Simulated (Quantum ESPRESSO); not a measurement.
# Electron bands of AgBr

AgBr, tetragonal, space group I4/mmm (No. 139), with a = 3.996 Å and c = 5.493 Å. The bands below were calculated in Quantum ESPRESSO with the LDA functional (a plane-wave cutoff of 544 eV and 8 × 8 × 8 k-points). Dots are the computed points. Zero is the top of the valence band.

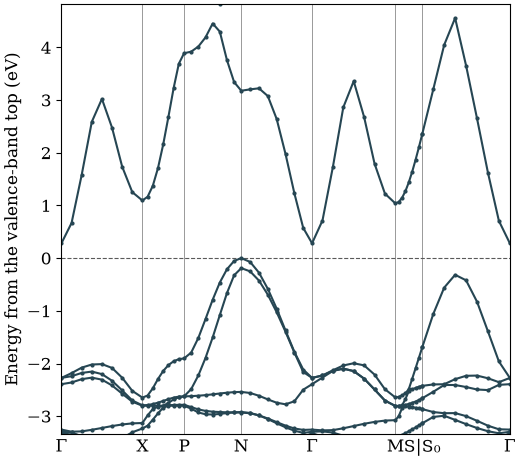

On the lines shown, the highest filled state is at N, the lowest empty one at Γ. That makes an indirect gap of 0.28 eV. Vertical transitions start at 2.55 eV, at Γ. Gaps from LDA tend to fall short of measured ones, often by a third or more. The run leaves out spin–orbit coupling, which splits some of these bands by up to a few tenths of an eV. AgBr normally takes another structure (Fm3̄m).

Wall times in the study that this comes from, which may hold more runs than are used here (Quantum ESPRESSO's pw.x, LDA, AgBr, 2 atoms, cutoff 40 Ry), all on 4 MPI ranks of Intel Xeon Platinum 8559C (Emerald Rapids), shared host:

| run | k-mesh | wall time |
| --- | --- | --- |
| SCF | 8×8×8 | 4.9 s |
| bands at fixed density | – | 3.8 s |

Each time is that of one step. Some steps read the files of earlier runs, which need not all be listed here.

[This study's Quantum ESPRESSO runs used version 7.5.]
